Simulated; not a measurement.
# H_i (bond centre, by S) in SrAl2S4 (Cccm), charge +1

Aim: the structure, spin and electronic states of H_i (bond centre, by S) in SrAl2S4 (Cccm) with charge +1. The model is a cell of 56 host atoms with 1 H put in.

Method: plane-wave PAW DFT, PBEsol; relaxation and single points of a defect supercell at fixed charge in a uniform background.

### 1. Set-up

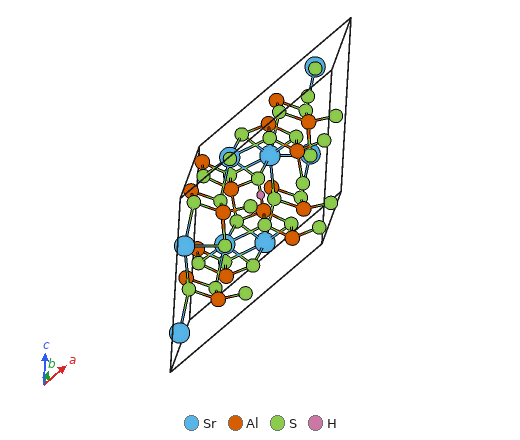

The cell as given, slightly off an axis (strontium blue, aluminium orange, sulfur green, hydrogen pink). Bonds to atoms that aren't drawn are left out.

The cell holds 57 atoms: 8 Sr, 16 Al, 32 S and 1 H. Cell: a = 14.695 Å, b = 11.978 Å, c = 11.937 Å, α = 75.8°, β = 52.2°, γ = 52.0°. It derives from SrAl2S4 (space group Cccm). Nearest the centre at fractional (0.352, 0.648, 0.484): H57 at 0.00 Å, Al13 at 1.10 Å, S26 at 1.14 Å, Al10 at 2.40 Å, S29 at 2.66 Å, S47 at 2.98 Å, S53 at 2.98 Å, S31 at 3.51 Å. The cell carries charge +1.

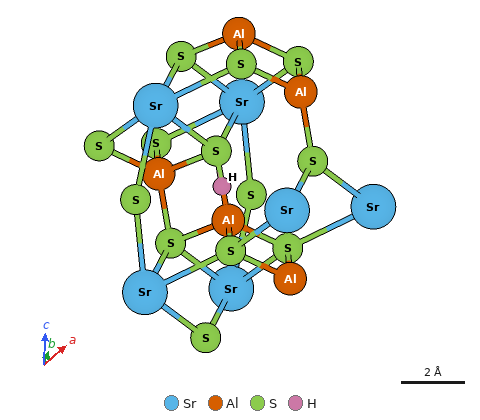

The atoms within 5 Å of the centre.

Screening for the image-charge correction: ε∞ = (5.15, 4.65, 4.64), ε0 = (9.32, 8.46, 7.92), from a response run on this crystal (DFPT, PBEsol) at that run's own cell.

The cell's shortest repeat is 11.8 Å.

### 2. Relaxation, PBEsol

Random displacements of about 0.05 Å break the site symmetry at the start, so that the relaxation can reach a distorted minimum if there is one. Forces are taken at the zone centre alone. The cell holds 1 electron fewer than the neutral one, with a uniform background that keeps it neutral on the whole.

Contents of qp1.relax_smeared/input.yaml:

```yaml
crystal:
  lattice:
    - [0.0, 10.36681709, 10.41477452]
    - [5.91708563, 0.0, 10.41477452]
    - [5.91708563, 10.36681709, 0.0]
  atoms:
    - { symbol: Sr, position: [0.375, 0.875, 0.125] }
    - { symbol: Sr, position: [0.375, 0.875, 0.625] }
    - { symbol: Sr, position: [0.875, 0.375, 0.125] }
    - { symbol: Sr, position: [0.875, 0.375, 0.625] }
    - { symbol: Sr, position: [0.125, 0.625, 0.375] }
    - { symbol: Sr, position: [0.125, 0.625, 0.875] }
    - { symbol: Sr, position: [0.625, 0.125, 0.375] }
    - { symbol: Sr, position: [0.625, 0.125, 0.875] }
    - { symbol: Al, position: [0.11860939, 0.88139061, 0.11981368] }
    - { symbol: Al, position: [0.11860939, 0.88139061, 0.61981368] }
    - { symbol: Al, position: [0.61860939, 0.38139061, 0.11981368] }
    - { symbol: Al, position: [0.61860939, 0.38139061, 0.61981368] }
    - { symbol: Al, position: [0.38139061, 0.61860939, 0.38018632] }
    - { symbol: Al, position: [0.38139061, 0.61860939, 0.88018632] }
    - { symbol: Al, position: [0.88139061, 0.11860939, 0.38018632] }
    - { symbol: Al, position: [0.88139061, 0.11860939, 0.88018632] }
    - { symbol: Al, position: [0.36981368, 0.13018632, 0.36860939] }
    - { symbol: Al, position: [0.36981368, 0.13018632, 0.86860939] }
    - { symbol: Al, position: [0.86981368, 0.63018632, 0.36860939] }
    - { symbol: Al, position: [0.86981368, 0.63018632, 0.86860939] }
    - { symbol: Al, position: [0.13018632, 0.36981368, 0.13139061] }
    - { symbol: Al, position: [0.13018632, 0.36981368, 0.63139061] }
    - { symbol: Al, position: [0.63018632, 0.86981368, 0.13139061] }
    - { symbol: Al, position: [0.63018632, 0.86981368, 0.63139061] }
    - { symbol: S, position: [0.32363615, 0.67636385, 0.09106717] }
    - { symbol: S, position: [0.32363615, 0.67636385, 0.59106717] }
    - { symbol: S, position: [0.82363615, 0.17636385, 0.09106717] }
    - { symbol: S, position: [0.82363615, 0.17636385, 0.59106717] }
    - { symbol: S, position: [0.17636385, 0.82363615, 0.40893283] }
    - { symbol: S, position: [0.17636385, 0.82363615, 0.90893283] }
    - { symbol: S, position: [0.67636385, 0.32363615, 0.40893283] }
    - { symbol: S, position: [0.67636385, 0.32363615, 0.90893283] }
    - { symbol: S, position: [0.34106717, 0.15893283, 0.07363615] }
    - { symbol: S, position: [0.34106717, 0.15893283, 0.57363615] }
    - { symbol: S, position: [0.84106717, 0.65893283, 0.07363615] }
    - { symbol: S, position: [0.84106717, 0.65893283, 0.57363615] }
    - { symbol: S, position: [0.15893283, 0.34106717, 0.42636385] }
    - { symbol: S, position: [0.15893283, 0.34106717, 0.92636385] }
    - { symbol: S, position: [0.65893283, 0.84106717, 0.42636385] }
    - { symbol: S, position: [0.65893283, 0.84106717, 0.92636385] }
    - { symbol: S, position: [0.41743096, 0.91743096, 0.33256904] }
    - { symbol: S, position: [0.41743096, 0.91743096, 0.83256904] }
    - { symbol: S, position: [0.91743096, 0.41743096, 0.33256904] }
    - { symbol: S, position: [0.91743096, 0.41743096, 0.83256904] }
    - { symbol: S, position: [0.08256904, 0.08256904, 0.16743096] }
    - { symbol: S, position: [0.08256904, 0.08256904, 0.66743096] }
    - { symbol: S, position: [0.58256904, 0.58256904, 0.16743096] }
    - { symbol: S, position: [0.58256904, 0.58256904, 0.66743096] }
    - { symbol: S, position: [0.08256904, 0.58256904, 0.16743096] }
    - { symbol: S, position: [0.08256904, 0.58256904, 0.66743096] }
    - { symbol: S, position: [0.58256904, 0.08256904, 0.16743096] }
    - { symbol: S, position: [0.58256904, 0.08256904, 0.66743096] }
    - { symbol: S, position: [0.41743096, 0.41743096, 0.33256904] }
    - { symbol: S, position: [0.41743096, 0.41743096, 0.83256904] }
    - { symbol: S, position: [0.91743096, 0.91743096, 0.33256904] }
    - { symbol: S, position: [0.91743096, 0.91743096, 0.83256904] }
  supercell: [1, 1, 1]
  defects:
    - { interstitial: { symbol: H, position: [0.351651, 0.648349, 0.484073] } }
total_charge: 1
basis:
  ecutwfc: 420
  xc_grid: 2
hamiltonian:
  xc: pbesol
kpoints:
  mp_grid: { grid: [1, 1, 1] }
scf:
  occupations: { method: fermi_dirac, width: 0.01 }
  max_iter: 60
output:
  forces: true
  charged_corrections: { epsilon: [5.15, 4.65, 4.64], static_epsilon: [9.32, 8.46, 7.92] }
relax:
  f_tol: 0.01
  max_steps: 80
  random_displacement: { amplitude: 0.05, seed: 6712 }
checkpoint:
  write: "../qp1.relax_smeared.run"
  compress: false
  write_wavefunctions: true
  write_every: 100000
```

The run is started by

```
$ dft run input.yaml --threads 4 --pin off --max-ram 7536MiB --backend cpu --events-out ev --progress --plain --runs-dir out
```

Numbers of over 12 decimals in the logs are rounded to 6 here.

What it wrote:

```text
[... repeated set-up lines and file paths are left out, and long positions are rounded to six places ...]
Engine: dft, aarch64-unknown-linux-gnu
Pseudopotentials: kind: paw
Pseudopotential: Sr, paw, valence charge 10, recommended cutoff 420 eV (normal), Sr.paw
Pseudopotential: Al, paw, valence charge 3, recommended cutoff 420 eV (normal), Al.paw
Pseudopotential: S, paw, valence charge 6, recommended cutoff 420 eV (normal), S.paw
Pseudopotential: H, paw, valence charge 1, recommended cutoff 420 eV (normal), H.paw
Functional definition: PBEsol
  exchange = pbesol_x
  correlation = pbesol_c
Crystal: 57 atoms, lattice volume = 1277.713 Å³
Basis set: ecut = 420 eV, 24919 PW (Γ), exchange–correlation on 200×162×160 points (8 copies of the dense FFT grid, shifted against one another)
Bands: 217, of which v1, the nominal top of the filled ones, is band 160 counted from 1 (159 counted from 0)
Symmetry: 1 space group operations
k-points: 1
Non-local potential: Sr, projectors of the file, l = 0: 3, l = 1: 2, l = 2: 2
Non-local potential: Al, projectors of the file, l = 0: 2, l = 1: 2, l = 2: 1
Non-local potential: S, projectors of the file, l = 0: 2, l = 1: 2, l = 2: 2
Non-local potential: H, projectors of the file, l = 0: 2, l = 1: 1
PAW form: soft (Blöchl's): semilocal exchange-correlation on the pseudo side does not see the compensation charge
PAW frozen core: Sr, regenerated for the run's functional, and the local potential with it (the file was generated under x = pbe(κ = 0.804, μ = 0.219515), c = pbe(β = 0.066725))
PAW frozen core: Al, regenerated for the run's functional, and the local potential with it (the file was generated under x = pbe(κ = 0.804, μ = 0.219515), c = pbe(β = 0.066725))
PAW frozen core: S, regenerated for the run's functional, and the local potential with it (the file was generated under x = pbe(κ = 0.804, μ = 0.219515), c = pbe(β = 0.066725))
PAW one-centre angular grid: Sr, 110 points (default); XC on 64 Gauss nodes
PAW one-centre angular grid: Al, 110 points (default); XC on 64 Gauss nodes
PAW one-centre angular grid: S, 110 points (default); XC on 64 Gauss nodes
PAW one-centre angular grid: H, 110 points (default); XC on 64 Gauss nodes
Initial density: superposition of atomic densities (neutral atoms scaled as one to the charged cell's electrons: chi_scale 0, normalization atom), corrected by the library's trained network
Initial wavefunctions: pseudopotential atomic-orbital guess
Functional: x = pbesol(κ = 0.804, μ = 0.123457), c = pbesol(β = 0.046)
SCF iter   1: F=—  HF=-64742.158224 eV  |F-HF|=—  |Δ(HF+E_count)|=         —  Δρ=5.46e-3  dr2=1.06e0  ethr=1.77e-3  ⟨swp⟩=8.0  Hψ=1193  notcnv=0  defer=39
preconditioner: auto → Resta (q_TF=auto, 2.166 Å⁻¹)  ε∞=3.5  [insulator: Δε(μ)=3.402 eV  Ē_g=11.408 eV  σ=0.010 eV  W_gap=1.00  n_scr=192 (ndim 8)  ℏωp=18.1 eV  f_vac=0.035  D(μ)=0.00/eV (n_scr^D=0)  ε∞_Penn≈3.5]
SCF iter   2: F=—  HF=-64741.862151 eV  |F-HF|=—  |Δ(HF+E_count)|=   2.96e-1  Δρ=2.44e-3  dr2=1.65e-1  ethr=3.30e-4  ⟨swp⟩=3.0  Hψ=414  notcnv=0  defer=51
SCF iter   3: F=—  HF=-64741.809162 eV  |F-HF|=—  |Δ(HF+E_count)|=   5.30e-2  Δρ=7.76e-4  dr2=1.09e-2  ethr=5.17e-5  ⟨swp⟩=4.0  Hψ=419  notcnv=0  defer=51
SCF iter   4: F=—  HF=-64741.806965 eV  |F-HF|=—  |Δ(HF+E_count)|=   2.20e-3  Δρ=1.90e-4  dr2=9.10e-4  ethr=3.41e-6  ⟨swp⟩=4.0  Hψ=335  notcnv=0  defer=51
SCF iter   5: F=—  HF=-64741.808084 eV  |F-HF|=—  |Δ(HF+E_count)|=   1.12e-3  Δρ=5.75e-5  dr2=7.56e-5  ethr=2.84e-7  ⟨swp⟩=2.0  Hψ=313  notcnv=0  defer=51
SCF iter   6: F=—  HF=-64741.808111 eV  |F-HF|=—  |Δ(HF+E_count)|=   2.75e-5  Δρ=1.78e-5  dr2=7.88e-6  ethr=2.36e-8  ⟨swp⟩=2.0  Hψ=318  notcnv=0  defer=51
SCF iter   7: F=-64741.808120 eV  HF=-64741.808119 eV  |F-HF|=7.68e-7  |Δ(HF+E_count)|=   8.00e-6  Δρ=6.38e-6  dr2=1.41e-6  ethr=7.81e-10  ⟨swp⟩=4.0  Hψ=701  notcnv=0
SCF 1 converged in 7 iterations: F = -64741.808120 eV  dr2 = 1.41e-6
  greatest PAW one-centre occupation: 0.986 electrons in one spin orbital (limit 2), on the Sr atom at site 4 (counted from 0), in its partial waves of l = 0
relax step   1: F+E_penalty+E_count = -64741.80812002 eV  Δ(F+E_penalty+E_count) = +0.000e0 eV  max|allowed force component| = 1.716e1 eV/Å  Δτ_max = 0.0000 Å  (7 SCF iters, dr2 threshold 2.50e-6 eV, accepted)
[... the SCF cycles and remarks between the steps are left out from here to the last step ...]
relax step   2: F+E_penalty+E_count = -64745.93512233 eV  Δ(F+E_penalty+E_count) = -4.127e0 eV  max|allowed force component| = 8.359e0 eV/Å  Δτ_max = 0.1949 Å  (6 SCF iters, dr2 threshold 1.00e-4 eV, accepted)
relax step   3: F+E_penalty+E_count = -64748.22684556 eV  Δ(F+E_penalty+E_count) = -2.292e0 eV  max|allowed force component| = 3.250e0 eV/Å  Δτ_max = 0.1910 Å  (5 SCF iters, dr2 threshold 1.00e-4 eV, accepted)
relax step   4: F+E_penalty+E_count = -64749.03301189 eV  Δ(F+E_penalty+E_count) = -8.062e-1 eV  max|allowed force component| = 1.254e0 eV/Å  Δτ_max = 0.1992 Å  (5 SCF iters, dr2 threshold 1.00e-4 eV, accepted)
relax step   5: F+E_penalty+E_count = -64749.24795611 eV  Δ(F+E_penalty+E_count) = -2.149e-1 eV  max|allowed force component| = 8.480e-1 eV/Å  Δτ_max = 0.1949 Å  (4 SCF iters, dr2 threshold 1.00e-4 eV, accepted)
relax step   6: F+E_penalty+E_count = -64749.40467359 eV  Δ(F+E_penalty+E_count) = -1.567e-1 eV  max|allowed force component| = 9.065e-1 eV/Å  Δτ_max = 0.1962 Å  (4 SCF iters, dr2 threshold 1.00e-4 eV, accepted)
relax step   7: F+E_penalty+E_count = -64749.53354238 eV  Δ(F+E_penalty+E_count) = -1.289e-1 eV  max|allowed force component| = 5.298e-1 eV/Å  Δτ_max = 0.1926 Å  (4 SCF iters, dr2 threshold 1.00e-4 eV, accepted)
relax step   8: F+E_penalty+E_count = -64749.60000318 eV  Δ(F+E_penalty+E_count) = -6.646e-2 eV  max|allowed force component| = 5.413e-1 eV/Å  Δτ_max = 0.2000 Å  (4 SCF iters, dr2 threshold 9.58e-5 eV, accepted)
relax step   9: F+E_penalty+E_count = -64749.67871830 eV  Δ(F+E_penalty+E_count) = -7.872e-2 eV  max|allowed force component| = 8.425e-1 eV/Å  Δτ_max = 0.1975 Å  (4 SCF iters, dr2 threshold 1.00e-4 eV, accepted)
relax step  10: F+E_penalty+E_count = -64749.78975168 eV  Δ(F+E_penalty+E_count) = -1.110e-1 eV  max|allowed force component| = 1.023e0 eV/Å  Δτ_max = 0.1970 Å  (5 SCF iters, dr2 threshold 1.00e-4 eV, accepted)
relax step  11: F+E_penalty+E_count = -64749.87994541 eV  Δ(F+E_penalty+E_count) = -9.019e-2 eV  max|allowed force component| = 9.757e-1 eV/Å  Δτ_max = 0.1956 Å  (4 SCF iters, dr2 threshold 1.00e-4 eV, accepted)
relax step  12: F+E_penalty+E_count = -64749.98218810 eV  Δ(F+E_penalty+E_count) = -1.022e-1 eV  max|allowed force component| = 6.839e-1 eV/Å  Δτ_max = 0.1994 Å  (4 SCF iters, dr2 threshold 1.00e-4 eV, accepted)
relax step  13: F+E_penalty+E_count = -64750.06320532 eV  Δ(F+E_penalty+E_count) = -8.102e-2 eV  max|allowed force component| = 4.005e-1 eV/Å  Δτ_max = 0.1935 Å  (4 SCF iters, dr2 threshold 1.00e-4 eV, accepted)
relax step  14: F+E_penalty+E_count = -64750.10756606 eV  Δ(F+E_penalty+E_count) = -4.436e-2 eV  max|allowed force component| = 3.621e-1 eV/Å  Δτ_max = 0.2000 Å  (5 SCF iters, dr2 threshold 5.50e-5 eV, accepted)
relax step  15: F+E_penalty+E_count = -64750.15361071 eV  Δ(F+E_penalty+E_count) = -4.604e-2 eV  max|allowed force component| = 3.831e-1 eV/Å  Δτ_max = 0.1950 Å  (4 SCF iters, dr2 threshold 4.50e-5 eV, accepted)
relax step  16: F+E_penalty+E_count = -64750.18586300 eV  Δ(F+E_penalty+E_count) = -3.225e-2 eV  max|allowed force component| = 1.596e-1 eV/Å  Δτ_max = 0.1947 Å  (4 SCF iters, dr2 threshold 1.00e-4 eV, accepted)
relax step  17: F+E_penalty+E_count = -64750.19494897 eV  Δ(F+E_penalty+E_count) = -9.086e-3 eV  max|allowed force component| = 1.420e-1 eV/Å  Δτ_max = 0.1505 Å  (6 SCF iters, dr2 threshold 4.42e-6 eV, accepted)
relax step  18: F+E_penalty+E_count = -64750.19702250 eV  Δ(F+E_penalty+E_count) = -2.074e-3 eV  max|allowed force component| = 2.685e-2 eV/Å  Δτ_max = 0.0480 Å  (4 SCF iters, dr2 threshold 3.50e-6 eV, accepted)
relax step  19: F+E_penalty+E_count = -64750.19658844 eV  Δ(F+E_penalty+E_count) = +4.341e-4 eV  max|allowed force component| = 8.360e-2 eV/Å  Δτ_max = 0.0188 Å  (6 SCF iters, rejected (line search))
relax step  20: F+E_penalty+E_count = -64750.19751908 eV  Δ(F+E_penalty+E_count) = -4.966e-4 eV  max|allowed force component| = 1.661e-2 eV/Å  Δτ_max = 0.0094 Å  (6 SCF iters, accepted)
SCF iter   1: F=—  HF=-64750.196626 eV  |F-HF|=—  |Δ(HF+E_count)|=         —  Δρ=1.87e-4  dr2=3.44e-4  ethr=1.49e-6  ⟨swp⟩=6.0  Hψ=578  notcnv=0  defer=52
SCF iter   2: F=—  HF=-64750.196633 eV  |F-HF|=—  |Δ(HF+E_count)|=   6.65e-6  Δρ=9.75e-5  dr2=8.50e-5  ethr=1.08e-7  ⟨swp⟩=2.0  Hψ=283  notcnv=0  defer=52
SCF iter   3: F=—  HF=-64750.197698 eV  |F-HF|=—  |Δ(HF+E_count)|=   1.06e-3  Δρ=1.42e-5  dr2=3.00e-6  ethr=2.66e-8  ⟨swp⟩=2.0  Hψ=300  notcnv=0  defer=52
SCF iter   4: F=—  HF=-64750.197697 eV  |F-HF|=—  |Δ(HF+E_count)|=   8.98e-8  Δρ=3.77e-6  dr2=2.79e-7  ethr=9.37e-10  ⟨swp⟩=2.0  Hψ=293  notcnv=0  defer=52
SCF iter   5: F=-64750.197698 eV  HF=-64750.197698 eV  |F-HF|=7.28e-11  |Δ(HF+E_count)|=   5.06e-8  Δρ=1.10e-6  dr2=3.18e-8  ethr=3.13e-11  ⟨swp⟩=5.0  Hψ=715  notcnv=0
SCF 21 converged in 5 iterations: F = -64750.197698 eV  dr2 = 3.18e-8
relax step  21: F+E_penalty+E_count = -64750.19769751 eV  Δ(F+E_penalty+E_count) = -1.784e-4 eV  max|allowed force component| = 5.151e-3 eV/Å  Δτ_max = 0.0063 Å  (5 SCF iters, accepted)
NSCF: frozen V_eff on 1 k-points
the band table was solved once a step of the walk had ended and its energy, with any forces and stress, was formed, with the checks that follow a solve (1054 applications of the Hamiltonian). They found nothing against the state; [...]
SCF converged after 5 iterations
Free energy (F): -64750.197698 eV
Harris-Foulkes:  -64750.197698 eV  (|F-HF|=7.28e-11)
Internal energy: -64750.197698 eV  (E = F + TS)
E sigma→0 (E₀):  -64750.197698 eV
Fermi energy:    6.200625 eV
--- Per-component energies (eV) ---
  E_band       = -985.208824
  E_kinetic    = 5787.378879
  E_local      = -10274.722858  (includes V_loc(G=0)·N_el)
  E_nonlocal   = 2702.037924
  E_hartree    = 2968.157521
  E_xc         = -5101.981989
  E_vxc        = -4583.734711  (∫ρ·V_xc dr)
  E_paw        = -47127.543332  (= ΣΔE_a)
  E_vpaw       = -552.481397  (= ΣTr[D̂ρ^β])
  E_aug_tail   = -0.001101  (compensation charges beyond the density's cutoff)
  E_ewald      = -13706.886123
  E_core_change = 3.363381  (= ΣΔE_core)
  E_smearing   = -0.000000  (= −TS)
  E_closure    = 0.000000  (closes the sum)
  E_deformation_potential = 12.312432  (in the stress; not in F)
  Σ components = -64750.197698   (vs F -64750.197698, Δ=0.00e0)
--- Forces (eV/Å), atoms counted from 1 ---
  atom   1  Sr     0.00017583     0.00021759    -0.00096725
  atom   2  Sr     0.00154663    -0.00161517     0.00170753
  [... 7 atoms left out ...]
  atom  10  Al     0.00307632    -0.00329552     0.00269883
  [... 2 atoms left out ...]
  atom  13  Al     0.00153386     0.00334559    -0.00040016
  [... 12 atoms left out ...]
  atom  26  S     -0.00484645     0.00055592     0.00456106
  [... 2 atoms left out ...]
  atom  29  S      0.00004970     0.00052658     0.00037899
  [... 1 atom left out ...]
  atom  31  S     -0.00135904    -0.00110726    -0.00014491
  [... 9 atoms left out ...]
  atom  41  S      0.00015350     0.00088937    -0.00128375
  [... 5 atoms left out ...]
  atom  47  S      0.00027116    -0.00120486     0.00119026
  [... 2 atoms left out ...]
  atom  50  S     -0.00043108     0.00139676    -0.00080749
  [... 2 atoms left out ...]
  atom  53  S     -0.00101939    -0.00098808    -0.00054462
  [... 3 atoms left out ...]
  atom  57  H      0.00192547    -0.00408878    -0.00515092
  max |Σ_I F_I| component: 1.69e-5 eV/Å
--- Charged-cell corrections in eV (Makov–Payne, q = +1.000 e, ε = [9.320, 8.460, 7.920]) ---
  F (periodic)     = -64750.197698  (uncorrected; the corrections below are reported, never added to it)
  E_corr1          = +0.223219  (monopole, q²α_M/2ε̄L, of the cell on which ε is isotropic)
  F Makov-Payne    = -64749.974479  (F + E_corr1; no measured alignment; for a localised charge, not one spread in a band: unchecked)
  no potential alignment in this run, which stands beside a crystal: run the host's input off dft write-host-input, and read the two finished runs by dft place-levels (neither reads a slab, a wire or a sheet, whose cell leaves a vacuum)
--- Band table (eV) ---
  k-point 0: bands = ["-29.1498", "-29.0147", "-29.0074", "-28.9799", [... 209 left out ...] "10.6908", "10.7177", "10.7526", "10.7659"]
--- Relaxed structure (21 steps of the walk, 20 accepted, 0 SCFs on fresh bases) ---
  F+E_penalty+E_count = -64750.19769751 eV   max|allowed force component| = 5.151e-3 eV/Å
  atoms:
    - { symbol: Sr, position: [0.372345, 0.878866, 0.124342] }
    - { symbol: Sr, position: [0.362997, 0.900683, 0.639194] }
    [... 7 atoms left out ...]
    - { symbol: Al, position: [0.108573, 0.892918, 0.618023] }
    [... 2 atoms left out ...]
    - { symbol: Al, position: [0.381168, 0.614243, 0.363900] }
    [... 12 atoms left out ...]
    - { symbol: S, position: [0.313820, 0.655964, 0.591817] }
    [... 2 atoms left out ...]
    - { symbol: S, position: [0.173521, 0.824380, 0.408322] }
    [... 1 atom left out ...]
    - { symbol: S, position: [0.673665, 0.323088, 0.408931] }
    [... 9 atoms left out ...]
    - { symbol: S, position: [0.414263, 0.917127, 0.338986] }
    [... 5 atoms left out ...]
    - { symbol: S, position: [0.581614, 0.582740, 0.164761] }
    [... 2 atoms left out ...]
    - { symbol: S, position: [0.079194, 0.586865, 0.668824] }
    [... 2 atoms left out ...]
    - { symbol: S, position: [0.417162, 0.414249, 0.321915] }
    [... 3 atoms left out ...]
    - { symbol: H, position: [0.423167, 0.644374, 0.569874] }
```

Elapsed: 83 s, on 4 threads of Arm Neoverse V2, shared host; peak memory 1.4 GiB.

[end of part 1 of 2]

[Logs are printed without paths, hosts, clocks, repeated set-up lines and the standing remarks that a program may print on its own settings, such as how far it seeks lower states.]

[Hosts, paths, dates, database ids (printed as entryN), source tags and the programs' standing remarks are cut or masked in the printed files.]

[A defect's name tells the site on which it was built; relaxed atoms can leave that site.]

[For some hosts the program warned that the k-mesh of the response run may be too coarse for force constants and the static dielectric constant; such warnings are not shown here.]
